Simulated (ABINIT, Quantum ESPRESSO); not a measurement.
# One crystal, two programs: phonons of Cs

Cs, cubic, space group Im3̄m (No. 229), with a = 5.769 Å. All runs use LDA.

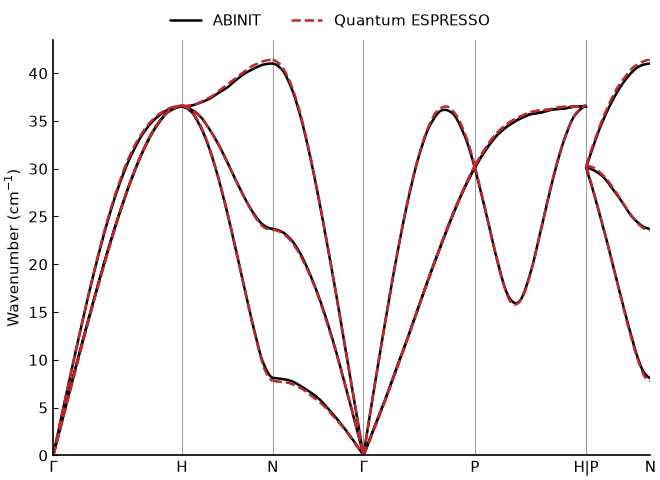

```
branch at N  ABINIT (cm⁻¹)  Quantum ESPRESSO (cm⁻¹)
          1            8.1                      7.8
          2           23.7                     23.6
          3           41.0                     41.4
```

At the labelled points that lie on all the meshes, no frequency differs by more than 0.4 cm⁻¹, or 1.0 % of the highest one. Besides the program, at least the smearing and the cutoffs differ between the runs.

Unless a measurement is named, the values are calculated.

Wall times in the study that this comes from, which may hold more runs than are used here (LDA, Cs, 1 atom, k-mesh 8×8×8), on shared hosts:

| program | run | cutoff | q-mesh | hardware | wall time |
| --- | --- | --- | --- | --- | --- |
| Quantum ESPRESSO's pw.x | SCF | 53 Ry | – | 4 MPI ranks of Intel Xeon at 2.50GHz (Skylake/Cascade Lake) | 16 s |
| Quantum ESPRESSO's ph.x | phonons by linear response | 53 Ry | 4×4×4 | 4 MPI ranks of Intel Xeon at 2.50GHz (Skylake/Cascade Lake) | 47 min |
| Quantum ESPRESSO's matdyn.x | phonon dispersion | 53 Ry | 4×4×4 | 1 thread of Intel Xeon at 2.50GHz (Skylake/Cascade Lake) | 0.71 s |

Each time is that of one step. Some steps read the files of earlier runs, which need not all be listed here.

[This study's Quantum ESPRESSO runs used version 7.5.]
